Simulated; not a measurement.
# MgO: the best doping with electrons

MgO (space group P6̄m2, No. 187), with a = 2.909 Å and c = 2.657 Å, at 600 K. The bands were computed in the unnamed code with PBEsol on 18 × 18 × 16 k-points. The Boltzmann equation is solved for rigid bands with a constant relaxation time τ.

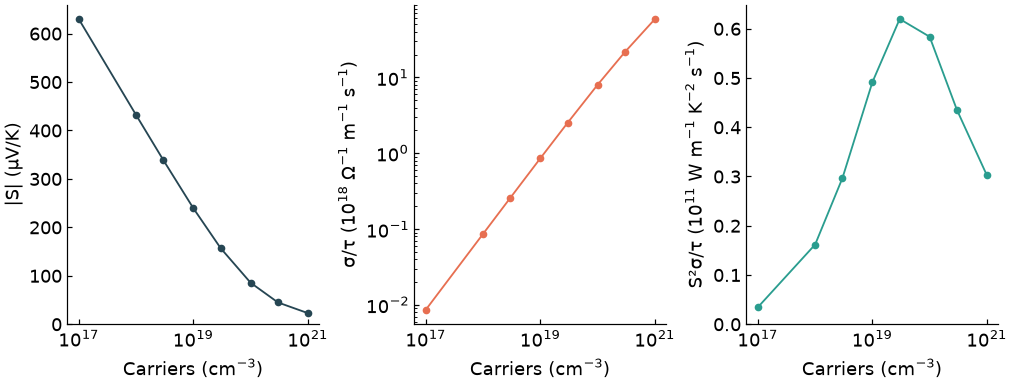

More electrons conduct better but lower |S|; S²σ weighs the two. Of the dopings shown, 3 × 10¹⁹ cm⁻³ gives the largest S²σ/τ, 6.20 × 10¹⁰ W m⁻¹ K⁻² s⁻¹, with |S| = 157 µV/K. To turn this into a power factor one needs τ, which these bands don't give: with τ = 10 fs it would be 6.2 µW cm⁻¹ K⁻². Whether the crystal can be doped that far is another question. This is not the usual form of MgO, which has the space group Fm3̄m.

Measured cost of this study's runs, whether or not they are used above (unnamed code, PBEsol, MgO, 2 atoms, cutoff 420 eV), all on 4 threads of Arm Neoverse V1, shared host:

| run | k-mesh | dense mesh | wall time |
| --- | --- | --- | --- |
| SCF | 9×9×6 | – | 0.56 s |
| SCF | 9×9×8 | – | 0.91 s |
| SCF, dense-mesh levels and bands, from a saved state | 9×9×8 | 18×18×16 | 2.9 s |
| SCF and states at listed k-points, from a saved state | 9×9×8 | – | 2 s |
